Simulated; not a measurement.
**WSe2: single-point calculation**

System: WSe2 (3 atoms in the cell).
Method: DFT r2SCAN, scalar-relativistic, plane waves, PAW, no spin polarisation.

The structure was made by swapping elements on the sites of another compound; it need not be a known phase. It belongs to a series of runs on one base structure; here: S -> Se on all its sites, cell and atoms relaxed. Figures and captions count atoms from 1; the log counts them from 0 in places.

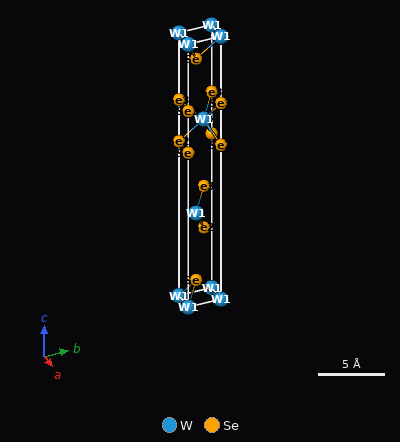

*The structure (ball-and-stick view of the cell 3 times as large as that of the calculation, set on its symmetry axes, seen slightly off an axis; atoms are numbered from 1 in the order of the input). An atom can appear more than once, as a periodic image.*

Near neighbours in the periodic cell (some may lie outside the picture): W has 6 Se at 2.54 Å; Se has 3 W at 2.54 Å.

**The input**
```yaml
crystal:
  lattice:
    - [1.6759849411, 0.9676303569, 6.9044458076]
    - [-1.6759849411, 0.9676303569, 6.9044458076]
    - [0.0, -1.9352607138, 6.9044458076]
  atoms:
    - { symbol: W, position: [0.0006744003, 0.0006744003, 0.0006744003] }
    - { symbol: Se, position: [0.4132992195, 0.4132992195, 0.4132992195] }
    - { symbol: Se, position: [0.2547263803, 0.2547263803, 0.2547263803] }
basis:
  ecutwfc: 500
kpoints:
  mp_grid: { grid: [6, 6, 6] }
hamiltonian:
  xc: r2scan
scf:
  occupations: { method: gaussian, width: 0.1 }
output:
  forces: true
  stress: true
  eigenvalues: true
```

Hardware: 1 thread of Intel Xeon @ 2.50GHz (Skylake/Cascade Lake), 189 GiB of memory available, shared host.

Launch command:
```bash
dft run input.yaml --threads 1 --pin off --max-ram 2560MiB --backend cpu --events-out ev --progress --plain --runs-dir out
```

**What the program printed**
```
basis.fft_grid_basis auto: the FFT boxes are laid along the combinations [[1, 0, -1], [0, 1, -1], [0, 0, 1]] of the cell's own vectors, 3.352, 3.352 and 7.171 Å long. The dense box has 25×25×54 points. Along the cell's own vectors, as sized, it would have 54×54×54, 4.67 times as many. Of the 6 symmetry operations that the crystal satisfies within crystal.symmetry.tolerance (time reversal apart; of a slab, those that keep its plane) the dense box along the cell's own vectors carries 6, and the one as laid loses 4 of those. basis.fft_grid_basis: typed keeps the cell's own vectors: state it where this run's energies or levels are differenced outside the engine with another run's, or held beside a run that keeps those vectors.
Engine: dft, x86_64-unknown-linux-gnu
Pseudopotentials: kind: paw
Pseudopotential: W, paw, valence charge 14, recommended cutoff 500 eV (meta_gga), W.paw
Pseudopotential: Se, paw, valence charge 16, recommended cutoff 500 eV (meta_gga), Se.paw
Functional definition: r2SCAN
  parameter k0 = 0.174
  parameter k1 = 0.065
  parameter a1 = 4.9479
  exchange = r2scan_x(k0 = k0, k1 = k1, a1 = a1)
  correlation = r2scan_c
Crystal: 3 atoms, lattice volume = 67.183 Å³
Basis set: ecut = 500 eV, 1669 PW (Γ), FFT grids on a1−a3, a2−a3, a3, exchange–correlation on 100×100×216 points (64 copies of the dense FFT grid, shifted against one another)
Bands: 28, of which v1, the nominal top of the filled ones, is band 23 counted from 1 (22 counted from 0)
Symmetry: 6 space group operations
Space group: R3m (ITA 160), of the structure as read, at distance tolerance 4.1e-5 Å
k-points: 32 of 216 (time reversal used)
Non-local potential: W, projectors of the file, l = 0: 3, l = 1: 2, l = 2: 2, l = 3: 1
Non-local potential: Se, projectors of the file, l = 0: 2, l = 1: 2, l = 2: 3, l = 3: 1
PAW form: soft (Blöchl's): semilocal exchange-correlation on the pseudo side does not see the compensation charge
PAW frozen core: W, regenerated for the run's functional (the file was generated under x = pbe(κ = 0.804, μ = 0.2195149727645171), c = pbe(β = 0.06672455060314922))
PAW frozen core: Se, regenerated for the run's functional (the file was generated under x = pbe(κ = 0.804, μ = 0.2195149727645171), c = pbe(β = 0.06672455060314922))
PAW one-centre angular grid: W, 590 points (default); XC on 160 Gauss nodes
PAW one-centre angular grid: Se, 590 points (default); XC on 160 Gauss nodes
Initial density: superposition of atomic densities (neutral atoms: chi_scale 0, normalization atom), corrected by the library's trained network
Initial wavefunctions: pseudopotential atomic-orbital guess
Functional: x = r2scan, c = r2scan; τ floored in thin density (d = 2e-4 eV/Å³)
SCF iter   1: F=—  HF=-21355.310215 eV  |F-HF|=—  |Δ(HF+E_count)|=         —  Δρ=5.23e-3  dr2=9.37e-3  dr2_τ=4.26e-2  ethr=1.77e-3  ⟨swp⟩=5.8  Hψ=3611  notcnv=0
preconditioner: auto → Resta (q_TF=auto, 2.561 Å⁻¹)  ε∞=5.3  [insulator: Δε(μ)=1.198 eV  Ē_g=9.308 eV  σ=0.100 eV  W_gap=1.00  n_scr=22 (ndim 8)  ℏωp=19.2 eV  f_vac=0.139  D(μ)=0.00/eV (n_scr^D=0)  ε∞_Penn≈5.3]
SCF iter   2: F=—  HF=-21355.368719 eV  |F-HF|=—  |Δ(HF+E_count)|=   5.85e-2  Δρ=3.47e-3  dr2=3.34e-3  dr2_τ=4.14e-4  ethr=2.04e-5  ⟨swp⟩=2.0  Hψ=1984  notcnv=0  defer=32
SCF iter   3: F=—  HF=-21355.372940 eV  |F-HF|=—  |Δ(HF+E_count)|=   4.22e-3  Δρ=1.25e-3  dr2=4.71e-4  dr2_τ=4.15e-5  ethr=7.26e-6  ⟨swp⟩=2.0  Hψ=1152  notcnv=0
automatic band count: iteration 3 solves 27 bands in place of 28: the levels show a gap, and the empty bands left out lie too high to hold charge; the band table lists the bands solved (type scf.n_extra_bands for more)
SCF iter   4: F=—  HF=-21355.373564 eV  |F-HF|=—  |Δ(HF+E_count)|=   6.24e-4  Δρ=1.24e-4  dr2=5.89e-6  dr2_τ=1.16e-6  ethr=1.02e-6  ⟨swp⟩=2.0  Hψ=1248  notcnv=0
SCF iter   5: F=—  HF=-21355.373569 eV  |F-HF|=—  |Δ(HF+E_count)|=   5.55e-6  Δρ=3.94e-5  dr2=1.12e-6  dr2_τ=1.19e-7  ethr=1.28e-8  ⟨swp⟩=2.0  Hψ=1596  notcnv=0
SCF iter   6: F=-21355.373570 eV  HF=-21355.373570 eV  |F-HF|=4.82e-8  |Δ(HF+E_count)|=   1.03e-6  Δρ=1.03e-5  dr2=9.75e-8  dr2_τ=3.28e-9  ethr=2.17e-10  ⟨swp⟩=4.8  Hψ=4282  notcnv=0
SCF 1 converged in 6 iterations: F = -21355.373570 eV  dr2 = 9.75e-8
  greatest PAW one-centre occupation: 1.000 electrons in one spin orbital (limit 2), on the Se atom at site 1 (counted from 0), in its partial waves of l = 2
SCF converged after 6 iterations
Free energy (F): -21355.373570 eV
Harris-Foulkes:  -21355.373570 eV  (|F-HF|=4.82e-8)
Internal energy: -21355.373570 eV  (E = F + TS)
E sigma→0 (E₀):  -21355.373570 eV
Fermi energy:    11.627724 eV
--- Per-component energies (eV) ---
  E_band       = -960.922027
  E_kinetic    = 688.957976
  E_local      = -6532.594265  (includes V_loc(G=0)·N_el)
  E_nonlocal   = -1188.179439
  E_hartree    = 3119.682292
  E_xc         = -445.871437
  E_vxc        = -471.722854  (∫ρ·V_xc dr)
  E_paw        = -12443.798344  (= ΣΔE_a)
  E_vpaw       = 279.441928  (= ΣTr[D̂ρ^β])
  E_aug_tail   = -0.000477  (compensation charges beyond the density's cutoff)
  E_vtau       = 23.805602  (kinetic-family band-sum trace: ∫τ·v_τ [+ j·A + Jᵃ·Aᵃ] dr)
  E_ewald      = -4549.452387
  E_core_change = -4.117489  (= ΣΔE_core)
  E_smearing   = -0.000000  (= −TS)
  E_closure    = -0.000000  (closes the sum)
  Σ components = -21355.373570   (vs F -21355.373570, Δ=0.00e0)
--- Forces (eV/Å), atoms counted from 1 ---
  atom   1  W      0.00000000     0.00000000    -0.00157389
  atom   2  Se     0.00000000    -0.00000000     0.12793180
  atom   3  Se    -0.00000000    -0.00000000    -0.12630305
  max |Σ_I F_I| component: 5.49e-5 eV/Å
--- Stress (GPa, compression-positive) ---
       -2.037639       0.000000      -0.000000
        0.000000      -2.037639      -0.000000
       -0.000000      -0.000000       0.828859
  P = ⅓ Tr σ = -1.0821 GPa (-10.821 kbar)
--- Band table (eV; the first three rows and the last of 32) ---
  k-point 0: bands = ["-65.2058", "-37.6309", "-37.6309", "-37.6296", "-37.6296", "-37.5970", "-37.5970", "-37.5948", "-37.5948", "-37.5818", "-37.5782", "-28.8115", "-28.7372", "-28.7372", "-4.6104", "-3.0817", "4.1374", "8.0917", "8.0917", "9.2426", "9.2426", "9.5468", "10.2888", "13.7154", "13.7154", "13.9955", "13.9955"]
  k-point 1: bands = ["-65.2036", "-37.6308", "-37.6299", "-37.6297", "-37.6286", "-37.5973", "-37.5972", "-37.5953", "-37.5949", "-37.5813", "-37.5777", "-28.8003", "-28.7897", "-28.7493", "-4.2130", "-2.9115", "4.6415", "7.0626", "7.9617", "8.4610", "8.6635", "9.7602", "10.1910", "12.9051", "13.5660", "13.6168", "14.3148"]
  k-point 2: bands = ["-65.1992", "-37.6309", "-37.6295", "-37.6278", "-37.6266", "-37.5979", "-37.5976", "-37.5963", "-37.5952", "-37.5804", "-37.5767", "-28.8932", "-28.7779", "-28.7735", "-3.2697", "-2.5194", "5.0384", "5.9742", "6.4254", "7.8211", "9.0705", "9.2177", "9.5408", "12.8990", "13.1061", "14.5330", "15.0270"]
  k-point 31: bands = ["-65.2058", "-37.6309", "-37.6309", "-37.6296", "-37.6296", "-37.5971", "-37.5971", "-37.5948", "-37.5948", "-37.5817", "-37.5783", "-28.8115", "-28.7372", "-28.7372", "-4.5168", "-3.2506", "4.7390", "7.9417", "8.0839", "8.0839", "9.2571", "9.2571", "11.0529", "13.7653", "13.7653", "13.9280", "13.9280"]
```

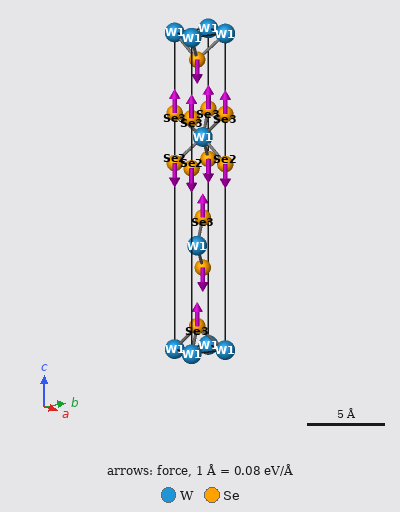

*Forces on the atoms as pink arrows (ball-and-stick view of the cell 3 times as large as that of the calculation, set on its symmetry axes, seen slightly off an axis; atoms are numbered from 1 in the order of the input); the smallest are left out.*

The largest act on Se2, Se3 (0.13 eV/Å). The geometry is not a stationary point of this energy.

**Key numbers**

```csv
quantity,value
outcome,converged
space group (tolerance 0.01 Å),R3m (160)
electrons treated,46
free energy,−21355.3736 eV
Fermi energy,11.628 eV
gap on the k-point mesh,1.17 eV
pressure,−1.08 GPa
largest force (length of the vector),0.128 eV/Å
wall time,21 s
peak memory,0.49 GiB
```

Spin–orbit coupling is left out, which matters for W.
